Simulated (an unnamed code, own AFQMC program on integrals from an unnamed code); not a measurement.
# BC (doublet): AFQMC on the coupled-cluster ladder at distance B1–C2 = 1.489 Å, 6-31G, part 3 of 4

unnamed code, Gaussian basis, and an in-house AFQMC program on its integrals; all values are calculated; 6-31G, frozen cores.

**15. Phaseless AFQMC, CISD trial on UHF (settings varied)**

It reads the integrals that the CCSD(T) run on this determinant wrote.

On the command line:

```bash
> afqmc ham --method phaseless --trial cisd --walkers 10 --populations 1 --least-time 40 --time-step 0.01 --steps-per-block 25 --equilibration-blocks 12 --max-blocks 240 --target-error 0.00064 --factor-cut 0.001 --start spin_pure --seed 2533 --taylor-order 6
```

The log of the run:

```text
orbitals 16  electrons 4 3  factors 70 of 253
reference energy -62.26655891 Eh
CCSD correlation -0.11941391 Eh in 17 cycles, weight of the determinant in the CISD state 0.7513
energy of the start -62.400089 Eh
 block  time / (1/Eh)  mean weight  energy / Eh
     1     0.250  0.9983  -62.383756
     2     0.500  0.9954  -62.382052
     3     0.750  0.9964  -62.371916
     4     1.000  1.0008  -62.375609
     5     1.250  1.0028  -62.377207
     6     1.500  0.9971  -62.378136
     7     1.750  1.0043  -62.371773
     8     2.000  0.9927  -62.368305
     9     2.250  0.9972  -62.374908
    10     2.500  0.9945  -62.354861
    13     3.250  1.0013  -62.356512
    19     4.750  0.9982  -62.357842
    25     6.250  1.0023  -62.355727
    31     7.750  1.0044  -62.355505
    37     9.250  0.9824  -62.332277
    43    10.750  1.0076  -62.354654
    49    12.250  1.0073  -62.362860
    55    13.750  1.0000  -62.358897
    61    15.250  0.9937  -62.363099
    67    16.750  0.9989  -62.369523
    73    18.250  0.9986  -62.351681
    79    19.750  0.9985  -62.364980
    85    21.250  1.0037  -62.372650
    91    22.750  0.9992  -62.376794
    97    24.250  1.0143  -62.375083
   103    25.750  1.0073  -62.378810
   109    27.250  0.9974  -62.362741
   115    28.750  0.9952  -62.376695
   121    30.250  1.0129  -62.378616
   127    31.750  0.9998  -62.364865
   133    33.250  0.9959  -62.356393
   139    34.750  1.0040  -62.362370
   145    36.250  0.9997  -62.372035
   151    37.750  1.0019  -62.326589
   157    39.250  1.0078  -62.372822
   163    40.750  0.9969  -62.368559
   169    42.250  1.0018  -62.365278
   175    43.750  0.9924  -62.365184
   181    45.250  1.0043  -62.388227
   187    46.750  1.0011  -62.349651
   193    48.250  1.0043  -62.343219
   199    49.750  1.0050  -62.341692
   205    51.250  1.0052  -62.354867
   211    52.750  0.9907  -62.356336
   217    54.250  1.0035  -62.374730
   223    55.750  1.0000  -62.363285
   229    57.250  1.0033  -62.363344
   235    58.750  0.9915  -62.356506
   241    60.250  0.9997  -62.362104
   247    61.750  1.0050  -62.377221
blocks merged  error / Eh  count
     1  0.000831  240
     2  0.001030  120
     4  0.001266  60
     8  0.001537  30
    16  0.002053  15
energy -62.361725 +/- 0.001537 Eh
```

Energy -1696.9490 ± 0.0418 eV. Caveats: constraint bias not in the error; error above the target; large difference; lower state. The error still grows with block length (0.0344 to 0.0559 eV), so the bar may be too small.

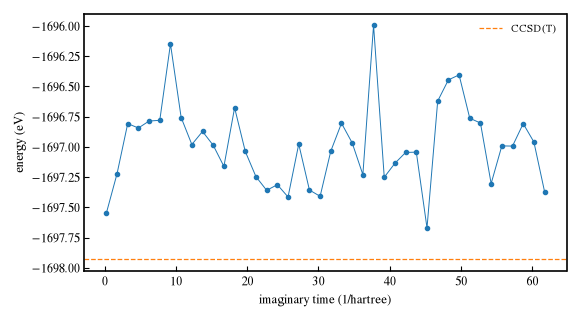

Block energies along the walk.

**16. CCSD(T) on ROHF**

in.yaml

```yaml
crystal:
  periodic: [false, false, false]
  atoms:
    - {symbol: B, position_ang: [0.000000, 0.000000, 0.000000]}
    - {symbol: C, position_ang: [0.000000, 0.000000, 1.488912]}
basis:
  gaussian: {orbitals: 6-31G}
magnetization: {spin_polarized: false, initial_magnetization: 1}
correlation: {method: ccsd_t, electrons: outside_noble_gas, hamiltonian_folder: ham}
```

On the command line:

```bash
> dft run in.yaml --threads 1 --pin off --events-out ev --progress --plain --max-ram 24576MiB --backend cuda --devices 0, --max-vram 18GiB
```

The log of the run, shortened:

```text
Functional definition: HF
  name "HF"
  cite "Fock, Z. Phys. 61, 126 (1930) doi:10.1007/BF01340294"
  parent pbe
[...]
253 factors; integrals over basis functions are off by at most 1.4e-4 eV
[...]
mean field -1693.16375947 eV, -62.2226204929 hartree, gradient 3.0e-6 eV, S^2 0.750000; 18 other end points of the search recorded, 0 dependent functions left out
[...]
determinant -1693.16375947 eV, -62.2226204929 hartree, with singles and doubles -1696.79169696 eV, -62.3559447367 hartree
[...]
second order -4.70906403 eV of doubles, -0.01234940 eV of singles
cycle   1  -5.40997770 eV  change    8.4e-6 eV  update   3.7e-6
[...]
cycle   4  -5.40996052 eV  change    1.9e-6 eV  update   1.5e-6
perturbative correction -0.41996125 eV, -0.0154332911 hartree
WARN: the results are in doubt because among natural orbitals full CI differs from the method by -0.080 eV
Total energy: -1698.04283518 eV, -62.4019232181 hartree
In doubt: among natural orbitals full CI differs from the method by -0.080 eV
```

Wall time 32 s (1 × NVIDIA H100 80GB HBM3 with 1 thread of AMD EPYC 7R13 (Zen 3), shared host); peak host memory 1.5 GiB.

From the report: correlation -5.8299 eV; T1 0.071; largest double amplitude 0.32. The program marks this result as in doubt; its last lines say why.

This run also writes the integrals to the folder ham.

**17. Full CI in the symmetry of the determinant**

in.yaml

```yaml
crystal:
  periodic: [false, false, false]
  atoms:
    - {symbol: B, position_ang: [0.000000, 0.000000, 0.000000]}
    - {symbol: C, position_ang: [0.000000, 0.000000, 1.488912]}
basis:
  gaussian: {orbitals: 6-31G, occupation: {up: {"A1": 4, "B1": 1, "B2": 1}, down: {"A1": 4, "B1": 1}}}
magnetization: {spin_polarized: false, initial_magnetization: 1}
correlation: {method: fci, electrons: outside_noble_gas}
```

Same command.

The log of the run, shortened:

```text
Functional definition: HF
  name "HF"
  cite "Fock, Z. Phys. 61, 126 (1930) doi:10.1007/BF01340294"
  parent pbe
[...]
401 factors; integrals over basis functions are off by at most 8.3e-8 eV
[...]
mean field -1692.21296493 eV, -62.1876794382 hartree, gradient 2.2e-6 eV, S^2 0.750000; 0 other end points of the search recorded, 0 dependent functions left out
[...]
unrestricted determinant -1695.09006894 eV, -62.2934110603 hartree, S^2 2.2351
2 core orbitals not correlated: weight in the atoms' cores, before any rotation towards them, 1.000 or more for the frozen orbitals, at most 0.000 for the correlated occupied ones
reference -1692.21296493 eV, -62.1876794382 hartree; 4, 3 occupied and 12, 13 virtual orbitals, 401 factors
state -1698.10507677 eV, -62.4042105543 hartree
Total energy: -1698.10507677 eV, -62.4042105543 hartree
```

Wall time 13 s (1 × NVIDIA H100 80GB HBM3 with 1 thread of AMD EPYC 7R13 (Zen 3), shared host); peak host memory 1.5 GiB.

From the report: 254,800 determinants, symmetry B2.

**18. Full CI**

in.yaml

```yaml
hamiltonian:
  integrals:
    folder: ../ham
correlation: {method: fci}
```

Same command.

The log of the run:

```text
Functional definition: HF
  name "HF"
  cite "Fock, Z. Phys. 61, 126 (1930) doi:10.1007/BF01340294"
  parent pbe
  exchange = exact_x
  correlation = 0
reference -1692.21291341 eV, -62.1876775449 hartree; 4, 3 occupied and 12, 13 virtual orbitals, 253 factors
state -1698.46236705 eV, -62.4173407300 hartree
Total energy: -1698.46236705 eV, -62.4173407300 hartree
```

It took 29 s on 1 × NVIDIA H100 80GB HBM3 with 1 thread of AMD EPYC 7R13 (Zen 3), shared host; peak host memory 1.5 GiB.

From the report: 255,232 determinants.

**19. Full CI (quartet)**

in.yaml

```yaml
crystal:
  periodic: [false, false, false]
  atoms:
    - {symbol: B, position_ang: [0.000000, 0.000000, 0.000000]}
    - {symbol: C, position_ang: [0.000000, 0.000000, 1.488912]}
basis:
  gaussian: {orbitals: 6-31G}
magnetization: {spin_polarized: false, initial_magnetization: 3}
correlation: {method: fci, electrons: outside_noble_gas}
```

Same command.

The log of the run, shortened:

```text
Functional definition: HF
  name "HF"
  cite "Fock, Z. Phys. 61, 126 (1930) doi:10.1007/BF01340294"
  parent pbe
[...]
403 factors; integrals over basis functions are off by at most 8.3e-8 eV
[...]
mean field -1695.09483692 eV, -62.2935862802 hartree, gradient 1.9e-6 eV, S^2 3.750000; 8 other end points of the search recorded, 0 dependent functions left out
[...]
reference -1695.09483692 eV, -62.2935862802 hartree; 5, 2 occupied and 11, 14 virtual orbitals, 403 factors
state -1698.46258106 eV, -62.4173485947 hartree
2 core orbitals not correlated: weight in the atoms' cores, before any rotation towards them, 1.000 or more for the frozen orbitals, at most 0.000 for the correlated occupied ones
state -1698.46182961 eV, -62.4173209793 hartree
Total energy: -1698.46258106 eV, -62.4173485947 hartree
```

Run time: 36 s. Hardware: 1 × NVIDIA H100 80GB HBM3 with 1 thread of AMD EPYC 7R13 (Zen 3), shared host; peak host memory 1.5 GiB.

From the report: 132,480 determinants, symmetry A2.

**20. CCSDT(Q) on ROHF**

in.yaml

```yaml
crystal:
  periodic: [false, false, false]
  atoms:
    - {symbol: B, position_ang: [0.000000, 0.000000, 0.000000]}
    - {symbol: C, position_ang: [0.000000, 0.000000, 1.488912]}
basis:
  gaussian: {orbitals: 6-31G}
magnetization: {spin_polarized: false, initial_magnetization: 1}
correlation: {method: ccsdt_q, electrons: outside_noble_gas}
```

Launched as before.

The log of the run, shortened:

```text
Functional definition: HF
  name "HF"
  cite "Fock, Z. Phys. 61, 126 (1930) doi:10.1007/BF01340294"
  parent pbe
[...]
401 factors; integrals over basis functions are off by at most 8.3e-8 eV
[...]
mean field -1693.16378458 eV, -62.2226214156 hartree, gradient 3.0e-6 eV, S^2 0.750000; 18 other end points of the search recorded, 0 dependent functions left out
[...]
determinant -1693.16378458 eV, -62.2226214156 hartree, with singles and doubles -1696.79172552 eV, -62.3559457862 hartree
[...]
reference -1692.21296493 eV, -62.1876794382 hartree; 4, 3 occupied and 12, 13 virtual orbitals, 401 factors
second order -4.70909342 eV of doubles, -0.01234890 eV of singles
cycle   1  -5.40997373 eV  change    8.6e-6 eV  update   8.0e-2
[...]
cycle  28  -5.84372324 eV  change    9.4e-8 eV  update   3.4e-7
perturbative correction -0.05187968 eV, -0.0019065429 hartree
WARN: these amplitudes may be one of several solutions (largest doubles amplitude 0.38, level shift 0.23 eV)
Total energy: -1698.10856785 eV, -62.4043388490 hartree
```

It took 30 s on 1 × NVIDIA H100 80GB HBM3 with 1 thread of AMD EPYC 7R13 (Zen 3), shared host; peak host memory 1.5 GiB.

From the report: correlation -5.8956 eV; T1 0.056; largest double amplitude 0.38. The report flags that the cluster equations may have other roots.

**21. CCSDTQ on ROHF**

in.yaml, as its differences from that of step 20:

```diff
@@ -8,2 +8,2 @@
 magnetization: {spin_polarized: false, initial_magnetization: 1}
-correlation: {method: ccsdt_q, electrons: outside_noble_gas}
+correlation: {method: ccsdtq, electrons: outside_noble_gas}
```

The command is unchanged.

The log of the run, shortened:

```text
Functional definition: HF
  name "HF"
  cite "Fock, Z. Phys. 61, 126 (1930) doi:10.1007/BF01340294"
  parent pbe
[...]
401 factors; integrals over basis functions are off by at most 8.3e-8 eV
[...]
mean field -1693.16378458 eV, -62.2226214156 hartree, gradient 3.0e-6 eV, S^2 0.750000; 18 other end points of the search recorded, 0 dependent functions left out
[...]
determinant -1693.16378458 eV, -62.2226214156 hartree, with singles and doubles -1696.79172552 eV, -62.3559457862 hartree
[...]
reference -1692.21296493 eV, -62.1876794382 hartree; 4, 3 occupied and 12, 13 virtual orbitals, 401 factors
second order -4.70909342 eV of doubles, -0.01234890 eV of singles
cycle   1  -5.40997696 eV  change    5.4e-6 eV  update   8.3e-2
[...]
cycle  31  -5.88325043 eV  change   -2.1e-7 eV  update   4.1e-7
WARN: these amplitudes may be one of several solutions (largest doubles amplitude 0.39, level shift 0.23 eV)
Total energy: -1698.09621536 eV, -62.4038849036 hartree
```

Run time: 44 s. Hardware: 1 × NVIDIA H100 80GB HBM3 with 1 thread of AMD EPYC 7R13 (Zen 3), shared host; peak host memory 1.5 GiB.

From the report: correlation -5.8833 eV; T1 0.054; largest double amplitude 0.39. The report flags that the cluster equations may have other roots.

**22. Phaseless AFQMC, CISD trial on ROHF**

It reads the integrals that the CCSD(T) run on this determinant wrote.

On the command line:

```bash
> afqmc ham --method phaseless --trial cisd --walkers 4000 --populations 20 --least-time 60 --time-step 0.005 --steps-per-block 50 --equilibration-blocks 28 --max-blocks 4000 --target-error 0.00016 --factor-cut 1e-05 --start spin_pure --seed 7805 --release-times 0.24,0.51,0.99,1.62,2.4 --release-step 0.03 --release-every 3 --taylor-order 6
```

The log of the run:

```text
orbitals 16  electrons 4 3  factors 93 of 253
reference energy -62.18767754 Eh
CCSD correlation -0.19881231 Eh in 21 cycles, weight of the determinant in the CISD state 0.7387
energy of the start -62.386513 Eh
 block  time / (1/Eh)  mean weight  energy / Eh
     1     0.250  0.9999  -62.384418
     2     0.500  1.0000  -62.386050
     3     0.750  1.0000  -62.387661
     4     1.000  1.0001  -62.389864
     5     1.250  1.0001  -62.392272
     6     1.500  0.9999  -62.393919
     7     1.750  1.0001  -62.396760
     8     2.000  1.0001  -62.396804
     9     2.250  0.9999  -62.396054
    10     2.500  1.0000  -62.398407
    13     3.250  0.9999  -62.397588
    19     4.750  1.0000  -62.398655
    25     6.250  1.0001  -62.398689
    31     7.750  0.9999  -62.399515
    37     9.250  1.0000  -62.402742
    43    10.750  1.0002  -62.399211
    49    12.250  1.0001  -62.397782
    55    13.750  0.9999  -62.393274
    61    15.250  0.9999  -62.396130
    67    16.750  1.0002  -62.395226
    73    18.250  1.0000  -62.396241
    79    19.750  0.9998  -62.395647
    85    21.250  1.0001  -62.397888
    91    22.750  1.0002  -62.397341
    97    24.250  0.9995  -62.397639
   103    25.750  1.0000  -62.393346
   109    27.250  0.9997  -62.398742
   115    28.750  0.9999  -62.396886
   121    30.250  0.9997  -62.395213
   127    31.750  1.0001  -62.395693
   133    33.250  1.0002  -62.398964
   139    34.750  0.9999  -62.394573
   145    36.250  1.0003  -62.395005
   151    37.750  0.9997  -62.393913
   157    39.250  1.0001  -62.400159
   163    40.750  1.0001  -62.395843
   169    42.250  0.9997  -62.393176
   175    43.750  1.0000  -62.398761
   181    45.250  1.0000  -62.396222
   187    46.750  1.0001  -62.396040
   193    48.250  0.9999  -62.394208
   199    49.750  0.9997  -62.396548
   205    51.250  0.9998  -62.393771
   211    52.750  0.9997  -62.395766
   217    54.250  1.0002  -62.398777
   223    55.750  0.9999  -62.396115
   229    57.250  0.9998  -62.393744
   235    58.750  0.9999  -62.393813
   241    60.250  1.0000  -62.399326
   247    61.750  1.0002  -62.394767
   253    63.250  1.0001  -62.396057
   259    64.750  1.0001  -62.397347
error from the spread of 20 populations
released: time / (1/Eh)  energy / Eh  error  mean overlap
  0.24  -62.397582  0.000201  0.9994
  0.51  -62.398833  0.000210  1.0004
  0.99  -62.399959  0.000168  1.0013
  1.62  -62.401027  0.000163  1.0042
  2.40  -62.401466  0.000522  1.0074
energy -62.396650 +/- 0.000257 Eh
```

Energy -1697.8994 ± 0.0070 eV. Caveats: constraint bias not in the error; error above the target; large difference.

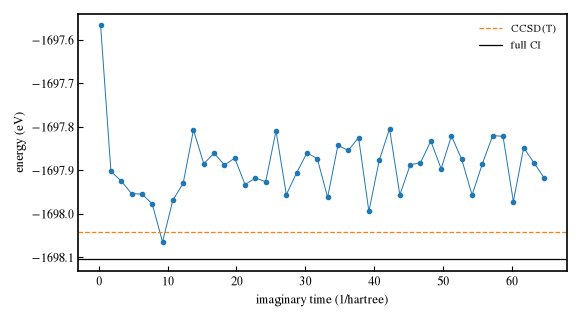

Block energies along the walk.

**23. Phaseless AFQMC, single-determinant trial on ROHF**

It reads the integrals that the CCSD(T) run on this determinant wrote.

On the command line:

```bash
> afqmc ham --method phaseless --trial hf --walkers 4000 --populations 20 --least-time 40 --time-step 0.005 --steps-per-block 20 --equilibration-blocks 112 --max-blocks 4000 --target-error 0.0008 --factor-cut 1e-05 --start spin_pure --seed 3383 --taylor-order 6
```

The log of the run:

```text
orbitals 16  electrons 4 3  factors 93 of 253
reference energy -62.18767754 Eh
CCSD correlation -0.19881231 Eh in 21 cycles, weight of the determinant in the CISD state 0.7387
energy of the start -62.187678 Eh
 block  time / (1/Eh)  mean weight  energy / Eh
     1     0.100  1.0004  -62.209972
     2     0.200  1.0006  -62.229172
     3     0.300  1.0010  -62.244519
     4     0.400  1.0007  -62.258379
     5     0.500  1.0007  -62.270392
     6     0.600  1.0007  -62.281331
     7     0.700  1.0006  -62.293216
     8     0.800  1.0006  -62.299926
     9     0.900  1.0005  -62.305478
    10     1.000  1.0004  -62.312089
    19     1.900  1.0001  -62.349736
    28     2.800  1.0004  -62.368800
    37     3.700  1.0000  -62.388917
    46     4.600  0.9999  -62.375499
    55     5.500  1.0000  -62.375765
    64     6.400  1.0004  -62.374940
    73     7.300  1.0002  -62.379014
    82     8.200  1.0000  -62.385743
    91     9.100  1.0000  -62.374732
   100    10.000  1.0000  -62.367472
   109    10.900  0.9999  -62.359518
   118    11.800  1.0003  -62.375053
   127    12.700  1.0001  -62.374997
   136    13.600  1.0002  -62.384055
   145    14.500  0.9999  -62.366494
   154    15.400  1.0001  -62.369890
   163    16.300  0.9999  -62.368820
   172    17.200  1.0000  -62.369571
   181    18.100  1.0001  -62.365271
   190    19.000  1.0005  -62.378461
   199    19.900  0.9997  -62.364492
   208    20.800  0.9998  -62.371173
   217    21.700  0.9998  -62.362558
   226    22.600  1.0001  -62.361804
   235    23.500  1.0002  -62.364812
   244    24.400  1.0000  -62.363210
   253    25.300  0.9999  -62.359725
   262    26.200  1.0002  -62.372548
   271    27.100  0.9997  -62.361035
   280    28.000  0.9996  -62.363886
   289    28.900  0.9999  -62.359455
   298    29.800  0.9997  -62.367257
   307    30.700  0.9999  -62.372392
   316    31.600  0.9998  -62.384008
   325    32.500  0.9998  -62.379060
   334    33.400  1.0002  -62.366676
   343    34.300  0.9999  -62.366480
   352    35.200  0.9995  -62.371550
   361    36.100  0.9998  -62.363585
   370    37.000  1.0000  -62.365084
   379    37.900  0.9999  -62.368986
error from the spread of 20 populations
energy -62.368515 +/- 0.001437 Eh
```

Energy -1697.1338 ± 0.0391 eV. Caveats: constraint bias not in the error; error above the target; large difference.

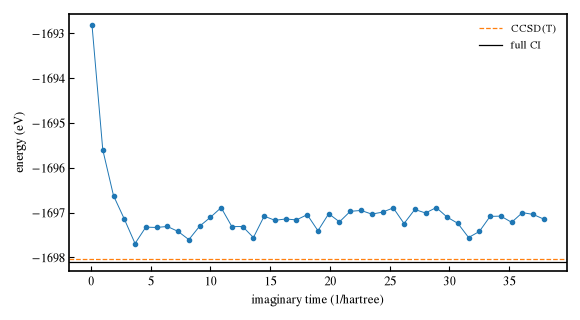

Block energies along the walk.

(Continued in part 4 of 4.)
